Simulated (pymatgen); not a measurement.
# Diffraction lines of BN

BN is hexagonal, space group P6₃/mmc (No. 194). What is shown is a simulation from the crystal structure: X-rays of 1 Å, from 0° to 80°, kinematic theory, B factors of 0.3 to 0.5 Å². Lines under 0.5 % of the strongest are left out.

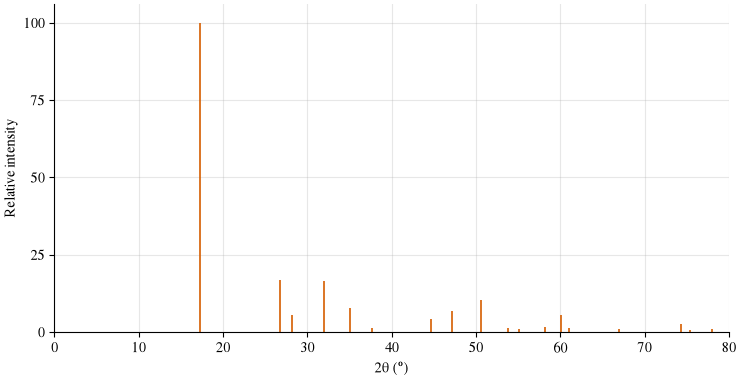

## Read from the plot

1. (100) stands at 26.72° and (002) at 17.34°. What are a and c of this hexagonal cell?
2. Where would the line at 26.72° stand with Cu Kα radiation (1.54184 Å)?
3. What d belongs to the highest line, at 2θ = 17.34°?

## Answers

1. (100) gives a = d√(4(h² + hk + k²)/3) = 2.163 × 1.155 = 2.50 Å; (002) gives c = 2d = 2 × 3.318 = 6.64 Å.
2. The spacing stays at 2.163 Å, so sin θ = 1.54184 / (2 × 2.163) = 0.3562 and 2θ = 41.7°.
3. d = λ / (2 sin θ) = 1.0000 / (2 × sin 8.670°) = 3.317 Å; the planes are (002).

Run time: 1.5 s on 1 thread of Intel Xeon Platinum 8488C (Sapphire Rapids), shared host (pymatgen, X-ray powder pattern, BN).
